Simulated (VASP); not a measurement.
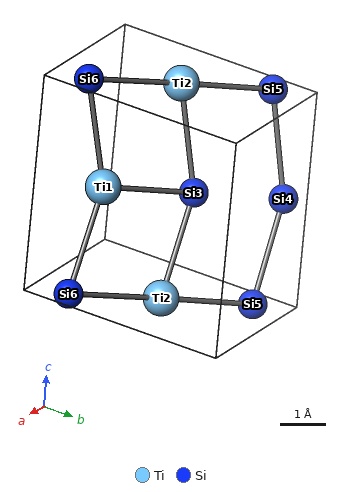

**Figure 1.** The structure (ball-and-stick view of the reduced cell, seen slightly off an axis; atoms are numbered from 1 in the order of the input).

Single-point calculation, with input and output: TiSi2

TiSi2 (P1, 6 atoms in the cell), computed with Kohn-Sham DFT of a periodic cell, PBEsol, VASP PAW PBE potentials, recommended, no spin polarisation (VASP 6.6.1).

The structure derives from a Materials Project entry. It belongs to a series of runs on one base structure; here: mixing = AMIX=0.2; atoms moved at random by about 0.02 A.

INCAR
```
ALGO     = Normal         # electronic algorithm
AMIX     = 0.2          
EDIFF    = 1E-6           # SCF threshold, eV
ENCUT    = 520            # plane-wave cutoff, eV
GGA      = PS             # functional
ISIF     = 2              # what is computed and relaxed
ISMEAR   = 0              # smearing method
LASPH    = True           # aspherical terms in the spheres
LCHARG   = False          # write CHGCAR
LREAL    = False          # projectors in reciprocal space
LWAVE    = False          # write WAVECAR
NBANDS   = 29             # bands
NELM     = 100            # most SCF steps
PREC     = Accurate       # precision mode
SIGMA    = 0.02           # smearing width, eV
```

KPOINTS
```
k-points
0
Gamma
  5 5 5
```

POSCAR
```
TiSi2
1.0
    0.0000000000      4.1175163063      4.2628978354
    2.3895119538      0.0000000000      4.2628978354
    2.3895119538      4.1175163063      0.0000000000
Ti Si
2 4
Direct
    0.7465340000      0.7525290000      0.7471910000
    0.4980520000      0.4991570000      0.4958540000
    0.4166060000      0.0847190000      0.4096580000
    0.0848080000      0.4159620000      0.0886990000
    0.1598130000      0.8366500000      0.1668260000
    0.8341700000      0.1677180000      0.8408880000
```

Hardware: 1 thread of Intel Xeon (Granite Rapids), 176 GiB of memory available, shared host.

Launch command:
```bash
cat potpaw_PBE.64/Ti_sv/POTCAR potpaw_PBE.64/Si/POTCAR > POTCAR
mpirun -np 1 vasp_std > vasp.out
```

OSZICAR
```
N       E                     dE             d eps       ncg     rms          rms(c)
DAV:   1     0.386874641407E+03    0.38687E+03   -0.18804E+04  3654   0.147E+03
DAV:   2    -0.187140453879E+01   -0.38875E+03   -0.37808E+03  3689   0.430E+02
DAV:   3    -0.439079219616E+02   -0.42037E+02   -0.41212E+02  6085   0.119E+02
DAV:   4    -0.472405336831E+02   -0.33326E+01   -0.33159E+01  5228   0.298E+01
DAV:   5    -0.474341421141E+02   -0.19361E+00   -0.19356E+00  5537   0.603E+00    0.192E+01
DAV:   6    -0.442096228336E+02    0.32245E+01   -0.75683E+00  5149   0.207E+01    0.111E+01
DAV:   7    -0.437662431326E+02    0.44338E+00   -0.30673E+00  5868   0.119E+01    0.553E+00
DAV:   8    -0.439240873413E+02   -0.15784E+00   -0.25516E+00  5086   0.107E+01    0.412E+00
DAV:   9    -0.436914107788E+02    0.23268E+00   -0.29771E+00  5120   0.124E+01    0.221E+00
DAV:  10    -0.436292377441E+02    0.62173E-01   -0.31389E-01  4978   0.457E+00    0.620E-01
DAV:  11    -0.436294946507E+02   -0.25691E-03   -0.16441E-02  4943   0.912E-01    0.333E-01
DAV:  12    -0.436304034753E+02   -0.90882E-03   -0.38361E-03  5000   0.501E-01    0.384E-01
DAV:  13    -0.436298103739E+02    0.59310E-03   -0.47603E-03  5077   0.589E-01    0.626E-02
DAV:  14    -0.436298183064E+02   -0.79325E-05   -0.14814E-04  4742   0.863E-02    0.168E-02
DAV:  15    -0.436298178861E+02    0.42027E-06   -0.59513E-06  4911   0.190E-02
   1 F= -.43629818E+02 E0= -.43629467E+02  d E =-.701251E-03
```

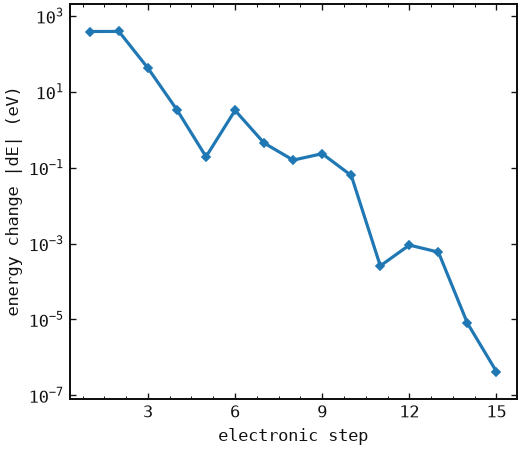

**Figure 2.** Convergence of the self-consistent field: energy change |dE| against the electronic step. It takes 15 electronic steps. The density is held fixed in the first few steps, and dE rises again when its update begins.

Parts of OUTCAR
```
AMIX = 0.2
   EDIFF = 1E-6
   ENCUT = 520
   GGA = PS
   ISIF = 2
   ISMEAR = 0
   LASPH = True
   LREAL = False
   NELM = 100
   PREC = Accurate

 Found     63 irreducible k-points:

 Following reciprocal coordinates:
            Coordinates               Weight
  0.000000  0.000000  0.000000      1.000000
  0.200000 -0.000000 -0.000000      2.000000
 -0.200000 -0.200000 -0.200000      2.000000
  0.000000  0.000000  0.200000      2.000000
  0.000000  0.200000  0.000000      2.000000
  0.400000  0.000000  0.000000      2.000000
   k-points           NKPTS =     63   k-points in BZ     NKDIM =     63   number of bands    NBANDS=     29
   number of dos      NEDOS =    301   number of ions     NIONS =      6
   total plane-waves  NPLWV =  62208
   dimension x,y,z NGX =    48 NGY =   36 NGZ =   36
   dimension x,y,z NGXF=    96 NGYF=   72 NGZF=   72
   ions per type =               2   4
   NGX,Y,Z   is equivalent  to a cutoff of  13.46, 12.25, 12.57 a.u.
   NGXF,Y,Z  is equivalent  to a cutoff of  26.93, 24.49, 25.14 a.u.
 SYSTEM =  unknown system
   PREC   = accura    normal or accurate (medium, high low for compatibility)
   ISTART =      0    job   : 0-new  1-cont  2-samecut
   ICHARG =      2    charge: 1-file 2-atom 10-const
   ISPIN  =      1    spin polarized calculation?
   LNONCOLLINEAR =      F non collinear calculations
   LSORBIT =      F    spin-orbit coupling
   LASPH  =      T    aspherical Exc in radial PAW
   ENCUT  =  520.0 eV  38.22 Ry    6.18 a.u.  11.02  9.09  8.85*2*pi/ulx,y,z
   NELM   =    100;   NELMIN=  2; NELMDL= -5     # of ELM steps
   EDIFF  = 0.1E-05   stopping-criterion for ELM
   LREAL  =      F    real-space projection
   EDIFFG = 0.1E-04   stopping-criterion for IOM
   NSW    =      0    number of steps for IOM
   IBRION =     -1    ionic relax: 0-MD 1-quasi-New 2-CG
   NFREE  =      0    steps in history (QN), initial steepest desc. (CG)
   ISIF   =      2    stress and relaxation
   ISYM   =      2    0-nonsym 1-usesym 2-fastsym
   POTIM  = 0.5000    time-step for ionic-motion
   TEBEG  =    0.0;   TEEND  =   0.0 temperature during run
   PSTRESS=    0.0 pullay stress
   NELECT =      40.0000    total number of electrons
   NUPDOWN=      -1.0000    fix difference up-down
   EMIN   =  10.00;   EMAX   =-10.00  energy-range for DOS
   EFERMI =   0.00;   METHOD = LEGACY
   ISMEAR =     0;   SIGMA  =   0.02  broadening in eV -4-tet -1-fermi 0-gaus
   EFERMI_NEDOS =   21; number of points for ismear=-14 and -15
   IALGO  =     38    algorithm
   IMIX   =      4    mixing-type and parameters
     AMIX     =   0.20;   BMIX     =  1.00
     AMIX_MAG =   0.80;   BMIX_MAG =  1.00
  volume/ion in A,a.u.               =      13.98        94.35
  Fermi-wavevector in a.u.,A,eV,Ry     =   1.278994  2.416947 22.256742  1.635824
  Thomas-Fermi vector in A             =   2.411504
   LORBIT       =      0    0 simple, 1 ext, 2 COOP (PROOUT), +10 PAW based schemes
   GGA     = PS    functional components
   LHFCALC =     F    Hartree Fock is set to
   AEXX    =    0.0000 exact exchange contribution
   IVDW    =     0    specifies the selected vdW correction
   LEPSILON=     F    determine dielectric tensor
   LRPA    =     F    only Hartree local field effects (RPA)
 non-spin polarized calculation
 Gauss-broadening in eV      SIGMA  =   0.02
  energy-cutoff  :      520.00
  volume of cell :       83.88
 maximum number of plane-waves:      2274
 NGX is ok and might be reduce to    48
   NGX = 23   NGY = 19   NGZ = 17

 number of electron      40.0000002 magnetization

 Free energy of the ion-electron system (eV)
  ---------------------------------------------------
  ext. energy  EPLUGINS =         0.00000000
  ---------------------------------------------------
  free energy    TOTEN  =       -43.62981789 eV

  energy without entropy =      -43.62911664  energy(sigma->0) =      -43.62946726

 E-fermi :  10.0145     XC(G=0): -11.8227     alpha+bet :-18.1346

 val. band max:        9.9771477551   @ k =   0.2000   0.0000   0.4000
 cond. band min:      10.0163344705   @ k =  -0.0000   0.4000  -0.0000
 fundamental gap:      0.0391867154
 Fermi energy:        10.0144649267

 k-point     1 :       0.0000    0.0000    0.0000
  band No.  band energies     occupation
      1     -45.9185      2.00000
      2     -45.8892      2.00000
      3     -22.4054      2.00000
      4     -22.3980      2.00000
      5     -22.3132      2.00000
      6     -22.2984      2.00000
      7     -22.2829      2.00000
      8     -22.2760      2.00000
      9      -2.4747      2.00000
     10       3.3949      2.00000
     11       4.3899      2.00000
     12       4.7128      2.00000
     13       5.0870      2.00000
     14       6.3172      2.00000
     15       6.3957      2.00000
     16       7.5880      2.00000
     17       7.8339      2.00000
     18       8.0701      2.00000
     19       8.3399      2.00000
     20       8.7339      2.00000
     21       9.1594      2.00000
     22      12.1571      0.00000
     23      13.2375      0.00000
     24      13.4491      0.00000
     25      13.4981      0.00000
     26      13.5645      0.00000
     27      13.8051      0.00000
     28      13.8799      0.00000
     29      13.9319      0.00000

 k-point     2 :       0.2000   -0.0000   -0.0000
  band No.  band energies     occupation
      1     -45.9164      2.00000
      2     -45.8912      2.00000
      3     -22.4079      2.00000
      4     -22.3926      2.00000
      5     -22.3245      2.00000
      6     -22.2980      2.00000
      7     -22.2825      2.00000
      8     -22.2741      2.00000
      9      -2.0573      2.00000
     10       2.9106      2.00000
     11       3.0460      2.00000
     12       4.5547      2.00000
     13       5.4347      2.00000
     14       6.2412      2.00000
     15       7.0821      2.00000
     16       7.1611      2.00000
     17       8.1862      2.00000
     18       8.2976      2.00000
     19       8.9272      2.00000
     20       8.9672      2.00000
     21       9.4053      2.00000
     22      11.7519      0.00000
     23      12.8885      0.00000
     24      12.9611      0.00000
     25      13.1485      0.00000
     26      13.2229      0.00000
     27      13.7129      0.00000
     28      14.0923      0.00000
     29      14.2292      0.00000

 k-point     3 :      -0.2000   -0.2000   -0.2000
  band No.  band energies     occupation
      1     -45.9164      2.00000
      2     -45.8911      2.00000
      3     -22.4078      2.00000
      4     -22.3926      2.00000
      5     -22.3243      2.00000
      6     -22.2984      2.00000
      7     -22.2816      2.00000
      8     -22.2748      2.00000
      9      -2.0596      2.00000
     10       2.8985      2.00000
     11       3.1132      2.00000
     12       4.5277      2.00000
     13       5.3946      2.00000
     14       6.2253      2.00000
     15       7.0589      2.00000
     16       7.1888      2.00000
     17       8.1913      2.00000
     18       8.3261      2.00000
     19       8.9281      2.00000
     20       8.9605      2.00000
     21       9.3779      2.00000
     22      11.7567      0.00000
     23      12.8684      0.00000
     24      12.9662      0.00000
     25      13.1436      0.00000
     26      13.2315      0.00000
     27      13.7034      0.00000
     28      14.1197      0.00000
     29      14.2108      0.00000

 k-point     4 :       0.0000    0.0000    0.2000
  band No.  band energies     occupation
      1     -45.9164      2.00000
      2     -45.8912      2.00000
      3     -22.4052      2.00000
      4     -22.3948      2.00000
      5     -22.3242      2.00000
      6     -22.2984      2.00000
      7     -22.2809      2.00000
      8     -22.2762      2.00000
      9      -2.0598      2.00000
     10       2.9054      2.00000
     11       3.1145      2.00000
     12       4.5255      2.00000
     13       5.3778      2.00000
     14       6.2075      2.00000
     15       7.0937      2.00000
     16       7.1952      2.00000
     17       8.1902      2.00000
     18       8.3030      2.00000
     19       8.9418      2.00000
     20       8.9536      2.00000
     21       9.3840      2.00000
     22      11.7617      0.00000
     23      12.8700      0.00000
     24      12.9756      0.00000
     25      13.1377      0.00000
     26      13.2249      0.00000
     27      13.7143      0.00000
     28      14.0985      0.00000
     29      14.2340      0.00000

 k-point     5 :       0.0000    0.2000    0.0000
  band No.  band energies     occupation
      1     -45.9163      2.00000
      2     -45.8912      2.00000
      3     -22.4052      2.00000
      4     -22.3949      2.00000
      5     -22.3244      2.00000
      6     -22.2978      2.00000
      7     -22.2818      2.00000
      8     -22.2755      2.00000
      9      -2.0574      2.00000
     10       2.9154      2.00000
     11       3.0449      2.00000
     12       4.5635      2.00000
     13       5.4028      2.00000
     14       6.2277      2.00000
     15       7.1082      2.00000
     16       7.1808      2.00000
     17       8.1748      2.00000
     18       8.2876      2.00000
     19       8.9328      2.00000
     20       8.9759      2.00000
     21       9.4075      2.00000
     22      11.7591      0.00000
     23      12.8846      0.00000
     24      12.9752      0.00000
     25      13.1408      0.00000
     26      13.2160      0.00000
     27      13.7183      0.00000
     28      14.0796      0.00000
     29      14.2459      0.00000

 k-point     6 :       0.4000    0.0000    0.0000
  band No.  band energies     occupation
      1     -45.9119      2.00000
      2     -45.8955      2.00000
      3     -22.4136      2.00000
      4     -22.3783      2.00000
      5     -22.3487      2.00000
      6     -22.2932      2.00000
      7     -22.2842      2.00000
      8     -22.2706      2.00000
      9      -0.9312      2.00000
     10       1.1576      2.00000
     11       2.4241      2.00000
     12       4.3772      2.00000
     13       5.1352      2.00000
     14       5.6865      2.00000
     15       7.2230      2.00000
     16       7.9647      2.00000
     17       8.0384      2.00000
     18       8.9603      2.00000
     19       9.8024      2.00000
     20      10.0168      0.87004
     21      10.7558      0.00000
     22      11.2194      0.00000
     23      12.0880      0.00000
     24      12.5033      0.00000
     25      12.7573      0.00000
     26      12.8062      0.00000
     27      13.7705      0.00000
     28      14.3448      0.00000
     29      14.7840      0.00000

 [... further k-points ...]

------------------------ aborting loop because EDIFF is reached ----------------------------------------

  FORCE on cell =-STRESS in cart. coord.  units (eV):
  Direction    XX          YY          ZZ          XY          YZ          ZX
  --------------------------------------------------------------------------------------
  -------------------------------------------------------------------------------------
  Total       -1.2875857     -1.3568862     -0.3678541      0.0863622     -0.0826685     -0.0194260
  in kB      -24.5927594    -25.9163928     -7.0259761      1.6495087     -1.5789609     -0.3710351
  external PRESSURE =     -19.1783761 kB  Pullay stress =       0.0000000 kB

 VOLUME and BASIS-vectors are now :
 -----------------------------------------------------------------------------
  energy-cutoff  :      520.00
  volume of cell :       83.88
      direct lattice vectors                 reciprocal lattice vectors
     0.000000000  4.117516306  4.262897835    -0.209247750  0.121432427  0.117291106
     2.389511954  0.000000000  4.262897835     0.209247750 -0.121432427  0.117291106
     2.389511954  4.117516306  0.000000000     0.209247750  0.121432427 -0.117291106

 POSITION                                       TOTAL-FORCE (eV/Angst)
 -----------------------------------------------------------------------------------
      3.58360      6.15044      6.39035         0.112358      0.210374      0.039217
      2.37759      4.09242      4.25100         0.244779      0.218567      0.141003
      1.18132      3.40216      2.13710         0.065181     -0.145348     -0.178841
      1.20589      0.71442      2.13473        -0.111825     -0.051257     -0.092685
      2.39782      1.34494      4.24782        -0.059239     -0.138543      0.181290
      2.41008      6.89708      4.27095        -0.251254     -0.093792     -0.089985
 -----------------------------------------------------------------------------------
    total drift:                               -0.000273     -0.000162     -0.000026

  FREE ENERGIE OF THE ION-ELECTRON SYSTEM (eV)
  ---------------------------------------------------
  free  energy   TOTEN  =       -43.6298178861 eV

  energy  without entropy=      -43.6291166356  energy(sigma->0) =      -43.62946726
```

CONTCAR
```
TiSi2
   1.00000000000000
     0.0000000000000000    4.1175163062999998    4.2628978353999996
     2.3895119538000000    0.0000000000000000    4.2628978353999996
     2.3895119538000000    4.1175163062999998    0.0000000000000000
  Ti              Si
     2     4
Direct
     0.7465339999999969    0.7525290000000027    0.7471910000000008
     0.4980520000000013    0.4991569999999967    0.4958540000000013
     0.4166060000000016    0.0847189999999998    0.4096580000000003
     0.0848080000000024    0.4159620000000004    0.0886989999999983
     0.1598129999999998    0.8366499999999988    0.1668260000000004
     0.8341700000000003    0.1677180000000007    0.8408879999999996

  0.00000000E+00  0.00000000E+00  0.00000000E+00
  0.00000000E+00  0.00000000E+00  0.00000000E+00
  0.00000000E+00  0.00000000E+00  0.00000000E+00
  0.00000000E+00  0.00000000E+00  0.00000000E+00
  0.00000000E+00  0.00000000E+00  0.00000000E+00
  0.00000000E+00  0.00000000E+00  0.00000000E+00
```

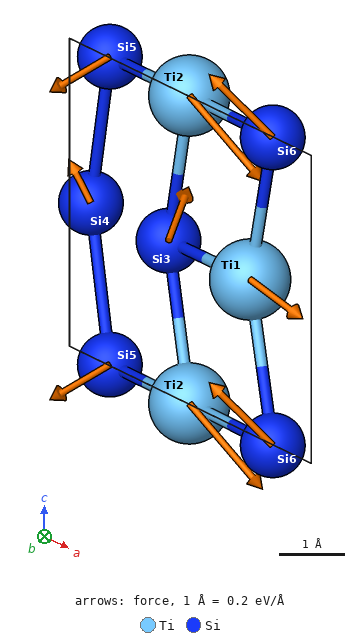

**Figure 3.** Forces on the atoms as orange arrows (ball-and-stick view of the reduced cell, along the b axis; atoms are numbered from 1 in the order of the input). The largest act on Ti2 (0.36 eV/Å); Si6 (0.28 eV/Å); Ti1 (0.24 eV/Å); Si3, Si5 (0.24 eV/Å), among others. The geometry is not a stationary point of this energy.

Summary

```tsv
quantity	value
outcome	converged
space group (tolerance 0.01 Å)	P1 (1)
electrons treated	40
free energy	−43.6298 eV
Fermi energy	10.014 eV
gap on the k-point mesh	none (metallic)
pressure	−1.92 GPa
largest force (length of the vector)	0.357 eV/Å
wall time	78 s
peak memory	0.3 GiB
```
